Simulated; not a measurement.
# Relaxation around Rb on the Sr site in SrO

Rb on the Sr site in SrO, a crystal with space group Fm3̄m: charge state +1, in a supercell of 54 atoms whose total spin moment was set to 2 μB. The atoms were relaxed with r²SCAN.

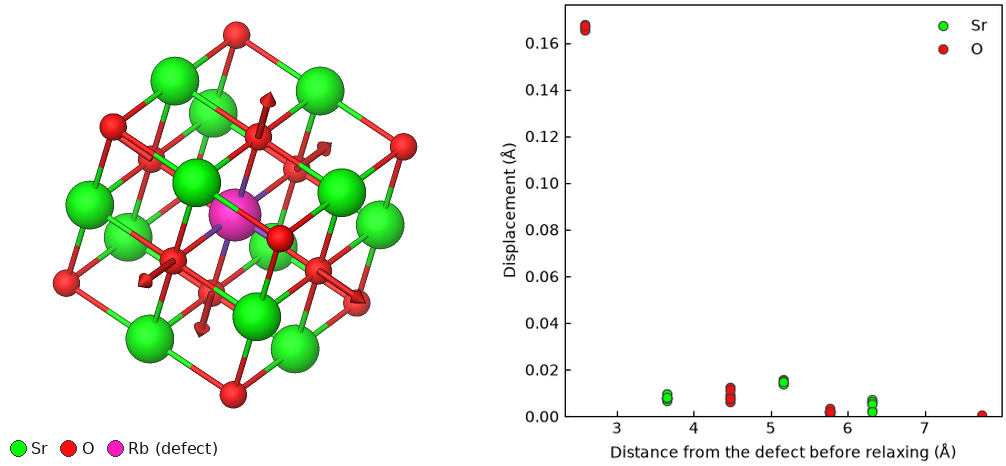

Left: the surroundings of the defect before relaxing, with arrows 9 times as long as the displacements. Right: how far each other atom moves.

The nearest neighbours of the Rb atom are six O. Their distance from it grows from 2.58 to 2.75 Å on average. The largest displacement of another atom is 0.17 Å; beyond 5.5 Å, half the shortest distance between a defect and its periodic image, no atom moves by more than 0.01 Å.

Measured cost: 6.4 min on 4 threads of Arm Neoverse V1, shared host (relaxation of atoms, r2SCAN, spin-polarised, RbSr26O27, 54 atoms, charge +1, k-mesh 1×1×1, cutoff 500 eV).
